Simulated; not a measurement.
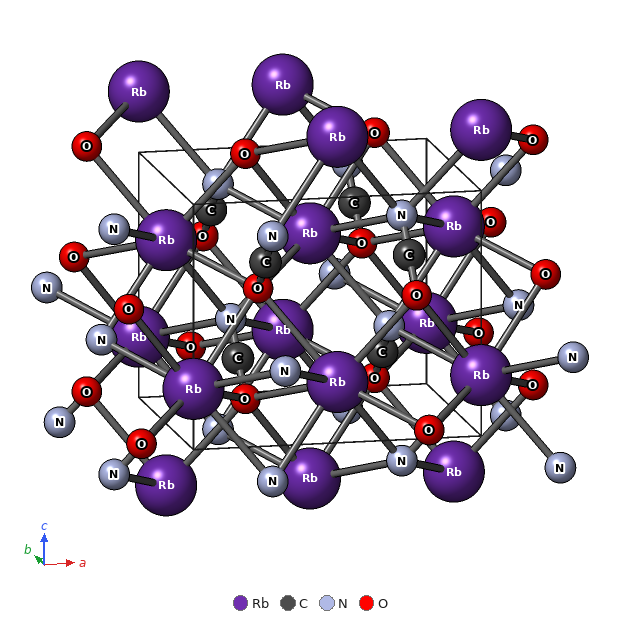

RbCNO (space group Ima2, No. 46). Coordinates: the input geometry of an electronic-structure calculation (not necessarily at equilibrium).

Bonds are taken as C–N below 1.3 Å, C–O below 1.4 Å, N–Rb below 3.5 Å and O–Rb below 3.5 Å; no other contact counts. Simplification: prune 0- and 1-connected atoms, fold 2-connected ones into links.

What kind of net remains, and which atoms are its nodes?

Answer. A binodal (5,8)-connected, three-periodic net: N and O are 5-connected nodes; Rb is an 8-connected node, in the ratio 2:1. C becomes part of the edges.

Is the net interpenetrated?

Answer. It is a single net, without interpenetration.

How many nodes does the smallest cycle have?

Answer. Four.

Give the first ten terms of the coordination sequence (nodes one, two, three … edges away).

Answer. N and O: 5, 24, 48, 101, 134, 227, 262, 405, 432, 633; Rb: 8, 22, 60, 86, 160, 194, 312, 342, 516, 534.

Timing: the PBE single point behind this (16 atoms in its input) needed 3.9 s of wall time on 4 threads (processor not recorded). Command: `dft run input.yaml --threads 4 --pin off --max-ram 5120MiB --backend cpu --events-out ev --progress --plain --runs-dir out`. The program was a development build.
